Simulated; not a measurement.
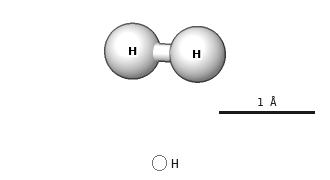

Fig. 1: The structure as given in the input (ball-and-stick view, seen at a tilt).

## Run report: H2, geometry relaxation

System: H2.
Method: RKS PBE0-D4/def2-TZVP.

The input
```yaml
crystal:
  periodic: [false, false, false]
  atoms:
    - {symbol: H, position_ang: [0.603019, -1.687918, -1.488395]}
    - {symbol: H, position_ang: [0.260347, -1.070056, -1.746950]}
basis:
  gaussian: {orbitals: def2-TZVP}
hamiltonian: {xc: pbe0, dispersion: d4}
relax: {f_tol: 0.005, max_steps: 200}
```

Run on 4 threads of Arm Neoverse V1, 23 GiB of memory available, shared host.

Command:
```bash
dft run in.yaml --threads 4 --pin off --events-out ev --progress --plain --max-ram 9574MiB
```

Output
```
Functional definition: PBE0
  name "PBE0"
  cite "Adamo & Barone, J. Chem. Phys. 110, 6158 (1999) doi:10.1063/1.478522"
  cite "Perdew, Burke & Ernzerhof, Phys. Rev. Lett. 77, 3865 (1996) doi:10.1103/PhysRevLett.77.3865"
  parent pbe
  parameter a = 0.25
  parameter kappa = 0.804
  parameter beta = 0.06672455060314922
  exchange = (1 - a)*pbe_x(kappa = kappa, mu = beta*pi^2/3) + a*exact_x
  correlation = pbe_c(beta = beta)
88 factors; their error is unknown
mean field evaluation 1: about -31.7054 eV, gradient 5.0e0 eV
mean field evaluation 2: about -31.7881 eV, gradient 7.2e-1 eV
mean field evaluation 4: about -31.7880 eV, gradient 5.9e-2 eV
mean field evaluation 8: about -31.7880 eV, gradient 1.7e-5 eV
mean field -31.78795835 eV, -1.1681859226 hartree, gradient 1.7e-5 eV, S^2 0.000000; 0 other end points of the search recorded, 0 dependent functions left out
the calculation of the forces begins
reference -31.78797425 eV, -1.1681865070 hartree; 1, 1 occupied and 11, 11 virtual orbitals, 88 factors
relax step   1: F+E_penalty+E_count = -31.78956721 eV  Δ(F+E_penalty+E_count) = +0.000e0 eV  max|allowed force component| = 1.812e-1 eV/Å  Δτ_max = 0.0000 Å  (15 SCF iters, accepted)
these checks for a lower state are left out or cut short: starts, cluster_reference, orbital_swaps, neighbouring_geometries, increment
88 factors; their error is unknown
mean field evaluation 16: about -31.7887 eV, gradient 8.2e-6 eV
mean field -31.78865261 eV, -1.1682114362 hartree, gradient 8.2e-6 eV, S^2 0.000000; 0 other end points of the search recorded, 0 dependent functions left out
the calculation of the forces begins
reference -31.78866847 eV, -1.1682120192 hartree; 1, 1 occupied and 11, 11 virtual orbitals, 88 factors
relax step   2: F+E_penalty+E_count = -31.79025918 eV  Δ(F+E_penalty+E_count) = -6.920e-4 eV  max|allowed force component| = 2.447e-3 eV/Å  Δτ_max = 0.0031 Å  (18 SCF iters, accepted)
88 factors; their error is unknown
mean field -31.78865261 eV, -1.1682114362 hartree, gradient 8.1e-6 eV, S^2 0.000000; 1 other end points of the search recorded, 0 dependent functions left out
the calculation of the forces begins
reference -31.78866847 eV, -1.1682120192 hartree; 1, 1 occupied and 11, 11 virtual orbitals, 88 factors
Total energy: -31.79027504 eV, -1.1682710594 hartree
Atom 0 at     0.601619    -1.685393    -1.489452 Å, force    -0.001357     0.002447    -0.001024 eV/Å
Atom 1 at     0.261747    -1.072581    -1.745893 Å, force     0.001357    -0.002447     0.001024 eV/Å
Dipole moment:     0.000000    -0.000000     0.000000 e Å
```

Trajectory as extended XYZ (Å, eV, eV/Å), 2 frames, from step=1 to step=2
```
2
Properties=species:S:1:pos:R:3:forces:R:3 step=1 energy=-31.78957
H     0.6030   -1.6879   -1.4884   -0.1005   0.1812  -0.0758
H     0.2603   -1.0701   -1.7470    0.1005  -0.1812   0.0758
2
Properties=species:S:1:pos:R:3:forces:R:3 step=2 energy=-31.79026
H     0.6016   -1.6854   -1.4895   -0.0014   0.0024  -0.0010
H     0.2617   -1.0726   -1.7459    0.0014  -0.0024   0.0010
```

Key numbers

```json
{"quantity": "outcome", "value": "converged"}
{"quantity": "total energy", "value": "−31.7903 eV"}
{"quantity": "mean-field energy", "value": "−31.7887 eV"}
{"quantity": "dispersion energy", "value": "−0.0016 eV"}
{"quantity": "SCF solution under orbital rotations", "value": "stable"}
{"quantity": "largest force (length of the vector) at the end", "value": "0.003 eV/Å"}
{"quantity": "dipole moment", "value": "0.00 D"}
{"quantity": "peak memory", "value": "0.54 GiB"}
```

Timing: the PBE0-D4/def2-TZVP relaxation behind this (2 atoms in its input) took 0.15 s (wall time) on 4 threads of Arm Neoverse V1. The machine was shared, so the time is rough. The program was a development build.
